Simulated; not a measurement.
# From density of states to photoemission: 1T-MgBr₂ monolayer compressed by 3 %

1T-MgBr₂ monolayer compressed by 3 %; a = 3.696 Å in the plane. A PBEsol calculation by the program (a plane-wave cutoff of 420 eV and 12 × 12 × 1 k-points). Each shell's density of states is weighted with its atomic cross section and its angular factor (unpolarised light, analyser at 90°) and broadened (Gaussian of 0.3 eV, Lorentzian of 0.2 eV). Atoms further below the surface count less.

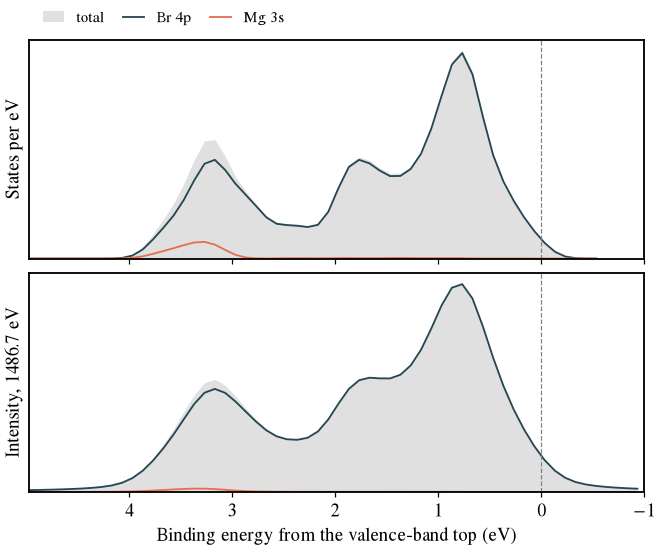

Nearly all filled states in the plot are Br 4p, so the spectrum follows the density of states. In the plot the spectrum peaks at 0.8 eV (Br 4p, 100 %) and 3.2 eV (Br 4p, 92 %). Another strong line lies outside the plot: Br 4s at 13.3 eV.

The levels are Kohn–Sham ones, so measured peaks can lie elsewhere, and satellites and background are missing.

Measured cost: 8.3 s on 4 threads of Intel Xeon at 2.50GHz (Skylake/Cascade Lake), shared host (SCF, states at listed k-points and DOS, PBEsol, MgBr2, 3 atoms, k-mesh 12×12×1, cutoff 420 eV).
